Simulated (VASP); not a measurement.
# VO2 with LDA + U: from relaxation to properties, part 3 of 8

What structure and properties does LDA + U give VO2, and how near are they to the measured ones? The start is a cell from a database of measured crystal structures.

VASP 6.6.1; LDA, DFT+U (V d 4 eV), spin-polarised from a ferromagnetic start; plane waves and PAW (V_sv, O).

Still holding for the runs below: The magnetic state follows from one typed start and may not be the lowest.

So far, gap on the k-mesh (eV): step 2 (relaxing cell and atoms (LDA + U)) 1.06.

## 3. Single point with fields (LDA + U)

A single point on the relaxed cell gives a clean self-consistent state, with density, ELF and potential written out.

File INCAR:

```
SYSTEM = VO2
PREC = Accurate
ENCUT = 520
EDIFF = 1E-06
NELM = 100
ISMEAR = 0
SIGMA = 0.05
LREAL = .FALSE.
ALGO = Normal
GGA = CA
NBANDS = 68
ISPIN = 2
MAGMOM = 2 2 2 2 0 0 0 0 0 0 0 0
LDAU = .TRUE.
LDAUTYPE = 2
LDAUL = 2 -1
LDAUU = 4 0
LDAUJ = 0 0
LDAUPRINT = 1
LASPH = .TRUE.
LMAXMIX = 4
LORBIT = 11
LWAVE = .FALSE.
LCHARG = .TRUE.
ISIF = 2
LELF = .TRUE.
LVHAR = .TRUE.
```

File POSCAR:

```
VO2
1.0
    5.3424908931      0.0000000000      0.1480217490
    0.0000000000      4.4350195388      0.0000000000
   -2.1585484251      0.0000000000      4.8887732970
V O
4 8
Direct
    0.2500551738      0.9998796099      0.2499998730
    0.7499448262      0.4998796099      0.2500001270
    0.7499448262      0.0001203901      0.7500001270
    0.2500551738      0.5001203901      0.7499998730
    0.0997190749      0.7998236279      0.8999944217
    0.9002809251      0.2998236279      0.6000055783
    0.9002809251      0.2001763721      0.1000055783
    0.0997190749      0.7001763721      0.3999944217
    0.4002057609      0.2996336517      0.0997437883
    0.5997942391      0.7996336517      0.4002562117
    0.5997942391      0.7003663483      0.9002562117
    0.4002057609      0.2003663483      0.5997437883
```

File KPOINTS:

```
Automatic mesh
0
Gamma
4 5 4
0 0 0
```

Potentials, in the order of the species: V_sv and O (LDA family, release 64).

The run is started by

```
$ mpirun -np 8 vasp_std
```

What it wrote:

```text
[banner, memory and clock lines left out]
running    8 mpi-ranks, on    1 nodes
 distrk:  each k-point on    8 cores,    1 groups
 distr:  one band on    1 cores,    8 groups

 POSCAR found type information on POSCAR V O
 POSCAR found :  2 types and      12 ions
 [... a notice as in an earlier step ...]

 LDA part: xc-table for (Slater(with rela. corr.)+CA(PZ))
 , standard interpolation
|                                                                             |
|           W    W    AA    RRRRR   N    N  II  N    N   GGGG   !!!           |
|           W    W   A  A   R    R  NN   N  II  NN   N  G    G  !!!           |
|           W    W  A    A  R    R  N N  N  II  N N  N  G       !!!           |
|           W WW W  AAAAAA  RRRRR   N  N N  II  N  N N  G  GGG   !            |
|           WW  WW  A    A  R   R   N   NN  II  N   NN  G    G                |
|           W    W  A    A  R    R  N    N  II  N    N   GGGG   !!!           |
|                                                                             |
|     The number of bands has been changed from the values supplied in        |
|     The orbitals not found in the WAVECAR file will be initialized with     |
|     random numbers, which is usually adequate. For correlated               |
|     calculations, however, you should redo the groundstate calculation.     |
|     I found NBANDS = 68. Now, NBANDS = 72.                                  |
|                                                                             |

 POSCAR, INCAR and KPOINTS ok, starting setup
 FFT: planning ... GRIDC
 FFT: planning ... GRID_SOFT
 FFT: planning ... GRID
 WAVECAR not read
 entering main loop
       N       E                     dE             d eps       ncg     rms          rms(c)
DAV:   1     0.141772203392E+04    0.14177E+04   -0.55584E+04  8656   0.153E+03
DAV:   2    -0.337051304803E+01   -0.14211E+04   -0.13210E+04  9032   0.501E+02
DAV:   3    -0.131233336826E+03   -0.12786E+03   -0.12525E+03  9592   0.165E+02
DAV:   4    -0.133821412623E+03   -0.25881E+01   -0.25800E+01 10024   0.246E+01
DAV:   5    -0.133851237130E+03   -0.29825E-01   -0.29817E-01  9616   0.269E+00    0.681E+01
DAV:   6    -0.104399849835E+03    0.29451E+02   -0.13313E+02 10464   0.785E+01    0.307E+01
DAV:   7    -0.102729013645E+03    0.16708E+01   -0.51086E+01  9080   0.554E+01    0.296E+01
DAV:   8    -0.101277043888E+03    0.14520E+01   -0.45180E+00  9424   0.133E+01    0.142E+01
DAV:   9    -0.100684644244E+03    0.59240E+00   -0.14511E+00 10304   0.105E+01    0.308E+00
DAV:  10    -0.100757957679E+03   -0.73313E-01   -0.31087E-01  9320   0.340E+00    0.248E+00
DAV:  11    -0.100776081622E+03   -0.18124E-01   -0.38317E-02  9616   0.124E+00    0.669E-01
DAV:  12    -0.100775260162E+03    0.82146E-03   -0.99962E-03  9792   0.621E-01    0.271E-01
DAV:  13    -0.100774925158E+03    0.33500E-03   -0.70042E-04  9536   0.168E-01    0.178E-01
DAV:  14    -0.100775015156E+03   -0.89997E-04   -0.35664E-04  9312   0.111E-01    0.510E-02
DAV:  15    -0.100775024127E+03   -0.89713E-05   -0.89835E-05  9728   0.401E-02    0.239E-02
DAV:  16    -0.100775028678E+03   -0.45511E-05   -0.11415E-05  8200   0.168E-02    0.161E-02
DAV:  17    -0.100775032153E+03   -0.34750E-05   -0.54112E-06  7008   0.106E-02    0.957E-03
DAV:  18    -0.100775035308E+03   -0.31552E-05   -0.11115E-05  6784   0.123E-02    0.714E-03
DAV:  19    -0.100775038735E+03   -0.34274E-05   -0.24965E-05  7744   0.166E-02    0.705E-03
DAV:  20    -0.100775039728E+03   -0.99240E-06   -0.46669E-06  6048   0.665E-03
   1 F= -.10077504E+03 E0= -.10077504E+03  d E =-.140967E-10  mag=     4.0000
```

Run time: 47 s. Hardware: 8 MPI ranks of Intel Xeon 6975P-C (Granite Rapids), shared host; peak memory 1.4 GiB.

From OUTCAR (step 3):

```text
  LATTYP: Found a simple monoclinic cell.
 ALAT       =     5.3441028857
 B/A-ratio  =     0.8298903733
 C/A-ratio  =     1.0000819963
 COS(beta)  =    -0.3784211455

 Found     30 irreducible k-points:

   k-points           NKPTS =     30   k-points in BZ     NKDIM =     30   number of bands    NBANDS=     72

   ENCUT  =  520.0 eV  38.22 Ry    6.18 a.u.   9.94  8.25  9.94*2*pi/ulx,y,z

   NELECT =     100.0000    total number of electrons

atom =   1  type =  1  l = 2

 onsite density matrix

spin component  1

  0.4526 -0.1438  0.1529  0.1446  0.0326
 -0.1438  0.3161 -0.0226 -0.1324 -0.0635
  0.1529 -0.0226  0.3994  0.2501  0.0645
  0.1446 -0.1324  0.2501  0.5459  0.1280
  0.0326 -0.0635  0.0645  0.1280  0.2150

spin component  2

  0.2274 -0.0201 -0.0230 -0.0959 -0.0437
 -0.0201  0.2081  0.0888  0.0199 -0.0152
 -0.0230  0.0888  0.1731 -0.0169 -0.0219
 -0.0959  0.0199 -0.0169  0.1484  0.0150
 -0.0437 -0.0152 -0.0219  0.0150  0.1429

 occupancies and eigenvectors

  o =  0.0631  v =  0.0000  0.0000  0.0000  0.0000  0.0000 -0.4662  0.2951 -0.4773 -0.6517 -0.2075      0.0000  0.0000  0.0000  0.0000  0.0000  0.0000  0.0000  0.0000  0.0000  0.0000
  o =  0.1151  v =  0.0000  0.0000  0.0000  0.0000  0.0000 -0.3773 -0.5970  0.5541 -0.3050 -0.3181      0.0000  0.0000  0.0000  0.0000  0.0000  0.0000  0.0000  0.0000  0.0000  0.0000
  o =  0.1287  v =  0.0000  0.0000  0.0000  0.0000  0.0000 -0.0011  0.0024  0.2459 -0.4514  0.8578      0.0000  0.0000  0.0000  0.0000  0.0000  0.0000  0.0000  0.0000  0.0000  0.0000
  o =  0.1449  v =  0.3774  0.5973 -0.5536  0.3045  0.3188  0.0000  0.0000  0.0000  0.0000  0.0000      0.0000  0.0000  0.0000  0.0000  0.0000  0.0000  0.0000  0.0000  0.0000  0.0000
  o =  0.1661  v = -0.0010  0.0016  0.2470 -0.4508  0.8578  0.0000  0.0000  0.0000  0.0000  0.0000      0.0000  0.0000  0.0000  0.0000  0.0000  0.0000  0.0000  0.0000  0.0000  0.0000
  o =  0.2755  v =  0.0000  0.0000  0.0000  0.0000  0.0000  0.3772  0.5992  0.5531 -0.3021 -0.3187      0.0000  0.0000  0.0000  0.0000  0.0000  0.0000  0.0000  0.0000  0.0000  0.0000
  o =  0.3053  v =  0.3777  0.5984  0.5530 -0.3027 -0.3190  0.0000  0.0000  0.0000  0.0000  0.0000      0.0000  0.0000  0.0000  0.0000  0.0000  0.0000  0.0000  0.0000  0.0000  0.0000
  o =  0.3175  v =  0.0000  0.0000  0.0000  0.0000  0.0000 -0.7057  0.4444  0.3143  0.4328  0.1355      0.0000  0.0000  0.0000  0.0000  0.0000  0.0000  0.0000  0.0000  0.0000  0.0000
  o =  0.3848  v =  0.7116 -0.4489 -0.3085 -0.4237 -0.1323  0.0000  0.0000  0.0000  0.0000  0.0000      0.0000  0.0000  0.0000  0.0000  0.0000  0.0000  0.0000  0.0000  0.0000  0.0000
  o =  0.9279  v = -0.4567  0.2891 -0.4812 -0.6579 -0.2083  0.0000  0.0000  0.0000  0.0000  0.0000      0.0000  0.0000  0.0000  0.0000  0.0000  0.0000  0.0000  0.0000  0.0000  0.0000

atom =   2  type =  1  l = 2

 onsite density matrix

spin component  1

  0.4526 -0.1438 -0.1529 -0.1446 -0.0326
 -0.1438  0.3161  0.0226  0.1324  0.0635
 -0.1529  0.0226  0.3994  0.2501  0.0645
 -0.1446  0.1324  0.2501  0.5459  0.1280
 -0.0326  0.0635  0.0645  0.1280  0.2150

spin component  2

  0.2274 -0.0201  0.0230  0.0959  0.0437
 -0.0201  0.2081 -0.0888 -0.0199  0.0152
  0.0230 -0.0888  0.1731 -0.0169 -0.0219
  0.0959 -0.0199 -0.0169  0.1484  0.0150
  0.0437  0.0152 -0.0219  0.0150  0.1429

 occupancies and eigenvectors

  o =  0.0631  v =  0.0000  0.0000  0.0000  0.0000  0.0000 -0.4662  0.2951  0.4773  0.6517  0.2075      0.0000  0.0000  0.0000  0.0000  0.0000  0.0000  0.0000  0.0000  0.0000  0.0000
  o =  0.1151  v =  0.0000  0.0000  0.0000  0.0000  0.0000 -0.3773 -0.5970 -0.5541  0.3050  0.3181      0.0000  0.0000  0.0000  0.0000  0.0000  0.0000  0.0000  0.0000  0.0000  0.0000
  o =  0.1287  v =  0.0000  0.0000  0.0000  0.0000  0.0000  0.0011 -0.0024  0.2459 -0.4514  0.8578      0.0000  0.0000  0.0000  0.0000  0.0000  0.0000  0.0000  0.0000  0.0000  0.0000
  o =  0.1449  v =  0.3774  0.5973  0.5536 -0.3045 -0.3188  0.0000  0.0000  0.0000  0.0000  0.0000      0.0000  0.0000  0.0000  0.0000  0.0000  0.0000  0.0000  0.0000  0.0000  0.0000
  o =  0.1661  v =  0.0010 -0.0016  0.2470 -0.4508  0.8578  0.0000  0.0000  0.0000  0.0000  0.0000      0.0000  0.0000  0.0000  0.0000  0.0000  0.0000  0.0000  0.0000  0.0000  0.0000
  o =  0.2755  v =  0.0000  0.0000  0.0000  0.0000  0.0000  0.3772  0.5992 -0.5531  0.3021  0.3187      0.0000  0.0000  0.0000  0.0000  0.0000  0.0000  0.0000  0.0000  0.0000  0.0000
  o =  0.3053  v =  0.3777  0.5984 -0.5530  0.3027  0.3190  0.0000  0.0000  0.0000  0.0000  0.0000      0.0000  0.0000  0.0000  0.0000  0.0000  0.0000  0.0000  0.0000  0.0000  0.0000
  o =  0.3175  v =  0.0000  0.0000  0.0000  0.0000  0.0000 -0.7057  0.4444 -0.3143 -0.4328 -0.1355      0.0000  0.0000  0.0000  0.0000  0.0000  0.0000  0.0000  0.0000  0.0000  0.0000
  o =  0.3848  v =  0.7116 -0.4489  0.3085  0.4237  0.1323  0.0000  0.0000  0.0000  0.0000  0.0000      0.0000  0.0000  0.0000  0.0000  0.0000  0.0000  0.0000  0.0000  0.0000  0.0000
  o =  0.9279  v = -0.4567  0.2891  0.4812  0.6579  0.2083  0.0000  0.0000  0.0000  0.0000  0.0000      0.0000  0.0000  0.0000  0.0000  0.0000  0.0000  0.0000  0.0000  0.0000  0.0000

atom =   3  type =  1  l = 2

 onsite density matrix

spin component  1

spin component  2

 occupancies and eigenvectors

atom =   4  type =  1  l = 2

 onsite density matrix

spin component  1

spin component  2

 occupancies and eigenvectors

 E-fermi :   5.3966

 spin component 1
 k-point     1 :       0.0000    0.0000    0.0000
  band No.  band energies     occupation
    ...
     48       4.4941      1.00000
     49       4.4942      1.00000
     50       4.5705      1.00000
     51       4.5712      1.00000
     52       5.1396      1.00000
     53       6.2269      0.00000
     54       6.2271      0.00000
     55       6.5330      0.00000
     56       6.6343      0.00000
     57       6.6360      0.00000
    ...

 k-point     2 :       0.2500    0.0000    0.0000
  band No.  band energies     occupation
    ...
     48       4.6412      1.00000
     49       4.7124      1.00000
     50       4.7899      1.00000
     51       4.8492      1.00000
     52       4.9032      1.00000
     53       6.3703      0.00000
     54       6.5394      0.00000
     55       6.7814      0.00000
     56       6.9204      0.00000
     57       7.0669      0.00000
    ...

 k-point     3 :       0.5000    0.0000    0.0000
  band No.  band energies     occupation
    ...
     48       4.4079      1.00000
     49       4.8560      1.00000
     50       4.8568      1.00000
     51       5.1028      1.00000
     52       5.1070      1.00000
     53       6.5143      0.00000
     54       6.5165      0.00000
     55       7.1717      0.00000
     56       7.1729      0.00000
     57       7.7097      0.00000
    ...

 k-point     4 :       0.0000    0.2000    0.0000
  band No.  band energies     occupation
    ...
     48       4.3163      1.00000
     49       4.5011      1.00000
     50       4.5011      1.00000
     51       4.6945      1.00000
     52       4.9573      1.00000
     53       6.4323      0.00000
     54       6.4324      0.00000
     55       6.8305      0.00000
     56       6.8565      0.00000
     57       6.9525      0.00000
    ...

  Total        0.0656009     -0.0043264      0.1024007      0.0000000      0.0000000      0.0571358
  in kB        0.8963971     -0.0591183      1.3992443      0.0000000      0.0000000      0.7807273
  external PRESSURE =       0.7455077 kB  Pullay stress =       0.0000000 kB

 POSITION                                       TOTAL-FORCE (eV/Angst)
 -----------------------------------------------------------------------------------
      0.79628      4.43449      1.25921        -0.005507      0.002214     -0.001598
      3.46694      2.21698      1.33320         0.005507      0.002214      0.001598
      2.38766      0.00053      3.77759         0.005507     -0.002214      0.001598
     -0.28299      2.21804      3.70359        -0.005507     -0.002214     -0.001598
     -1.40993      3.54723      4.41463         0.005126     -0.000663      0.004933
      3.51460      1.32972      3.06655        -0.005126     -0.000663     -0.004933
      4.59388      0.88779      0.62217        -0.005126      0.000663     -0.004933
     -0.33066      3.10530      1.97024         0.005126      0.000663      0.004933
      1.92279      1.32888      0.54686        -0.002848      0.002861     -0.000626
      2.34042      3.54639      2.04554         0.002848      0.002861      0.000626
      1.26115      3.10614      4.48993         0.002848     -0.002861      0.000626
      0.84352      0.88863      2.99125        -0.002848     -0.002861     -0.000626
 -----------------------------------------------------------------------------------
    total drift:                                0.000000      0.000000      0.000000

  FREE ENERGIE OF THE ION-ELECTRON SYSTEM (eV)
  ---------------------------------------------------
  free  energy   TOTEN  =      -100.7750397279 eV

  energy  without entropy=     -100.7750397279  energy(sigma->0) =     -100.77503973

 total charge
# of ion       s       p       d       tot
------------------------------------------
    1        2.303   6.361   2.795  11.459
    2        2.303   6.361   2.795  11.459
    3        2.303   6.361   2.795  11.459
    4        2.303   6.361   2.795  11.459
    5        1.559   3.494   0.000   5.052
    6        1.559   3.494   0.000   5.052
    7        1.559   3.494   0.000   5.052
    8        1.559   3.494   0.000   5.052
    9        1.559   3.494   0.000   5.052
   10        1.559   3.494   0.000   5.052
   11        1.559   3.494   0.000   5.052
   12        1.559   3.494   0.000   5.052
--------------------------------------------------
tot         21.681  53.395  11.181  86.256

 magnetization (x)
# of ion       s       p       d       tot
------------------------------------------
    1        0.013   0.011   1.027   1.051
    2        0.013   0.011   1.027   1.051
    3        0.013   0.011   1.027   1.051
    4        0.013   0.011   1.027   1.051
    5       -0.002  -0.038   0.000  -0.041
    6       -0.002  -0.038   0.000  -0.041
    7       -0.002  -0.038   0.000  -0.041
    8       -0.002  -0.038   0.000  -0.041
    9       -0.002  -0.038   0.000  -0.040
   10       -0.002  -0.038   0.000  -0.040
   11       -0.002  -0.038   0.000  -0.040
   12       -0.002  -0.038   0.000  -0.040
--------------------------------------------------
tot          0.035  -0.262   4.107   3.880

[... 4 parts as in an earlier step ...]

[... 11 further parts left out ...]
```

With spin, VASP writes an ELF for each channel.

This step gave:

```yaml
scf_cycles: 20
bands: 72
free_energy_toten: -100.7750 eV
fermi_energy: 5.397 eV
pressure: 0.07455 GPa
valence_top_at_k: 0.5, 0.2, 0
gap_on_the_k_mesh: 1.044 eV
```

Valence electrons inside each PAW sphere by angular momentum. Sphere charges, by row:

```tsv
atom	s (e)	p (e)	d (e)	tot (e)
V1	2.303	6.361	2.795	11.46
V2	2.303	6.361	2.795	11.46
V3	2.303	6.361	2.795	11.46
V4	2.303	6.361	2.795	11.46
O5	1.559	3.494	0	5.052
O6	1.559	3.494	0	5.052
O7	1.559	3.494	0	5.052
O8	1.559	3.494	0	5.052
O9	1.559	3.494	0	5.052
O10	1.559	3.494	0	5.052
O11	1.559	3.494	0	5.052
O12	1.559	3.494	0	5.052
```

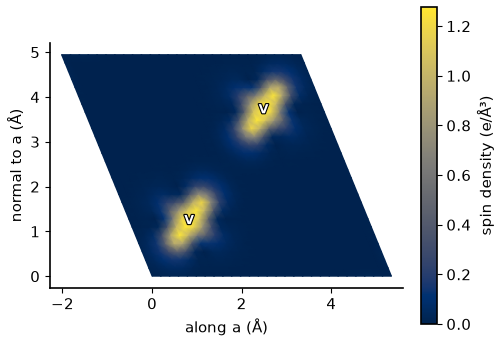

Spin density in the ac plane at fractional y = 0.000, with atoms of V within 0.2 Å of it.

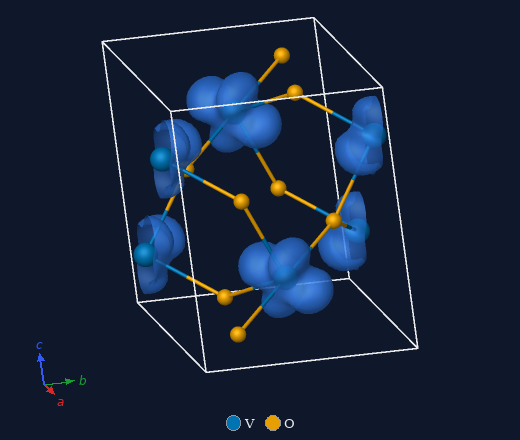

Surface of spin density = 0.13 e/Å³, which holds about 70 % of the integral of its size.

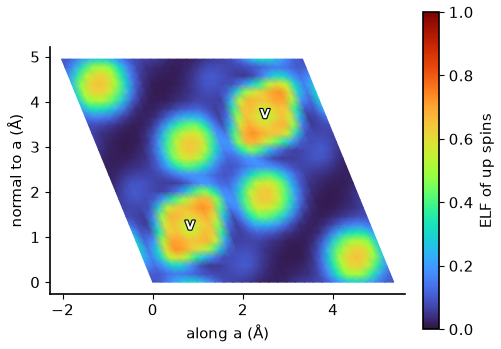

ELF of up spins in the ac plane at fractional y = 0.000, with atoms of V within 0.2 Å of it. It is the smooth field of the valence electrons, not physical close to the nuclei.

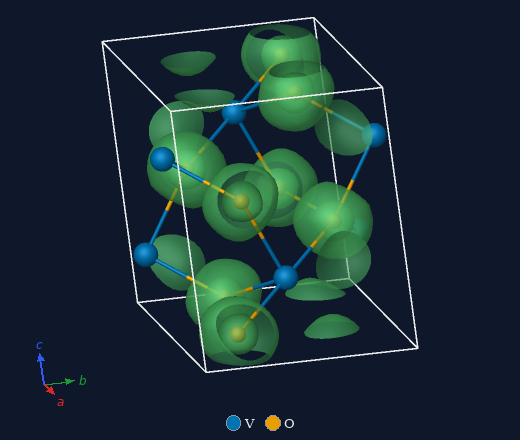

Surface of ELF of up spins = 0.76.

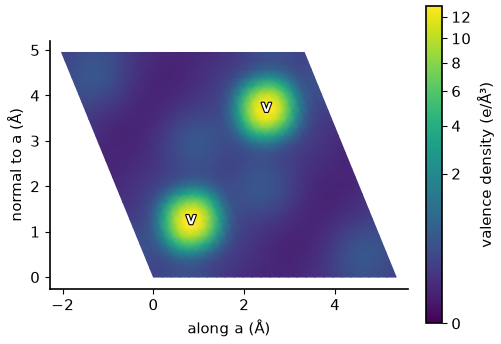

Valence density in the ac plane at fractional y = 0.000, with atoms of V within 0.2 Å of it. It is the smooth field of the valence electrons, not physical close to the nuclei. The colour scale is stretched toward low values.

In this run the pressure is 0.07 GPa, small enough to go on.

(Part 3 of 8 ends here.)

[Lines on the potential files, build, host, timing and source positions are cut from VASP's logs without a mark.]

[Logs are printed without paths, hosts, clocks, repeated set-up lines and the standing remarks that a program may print on its own settings, such as how far it seeks lower states.]

[Hosts, paths, dates, database ids (printed as entryN), source tags and the programs' standing remarks are cut or masked in the printed files.]

[A measured line is paired with the nearest computed mode of its activity, which favours agreement.]

[In band tables of VASP the shares of atoms and orbitals are scaled to a sum of 1 inside the atoms' spheres.]
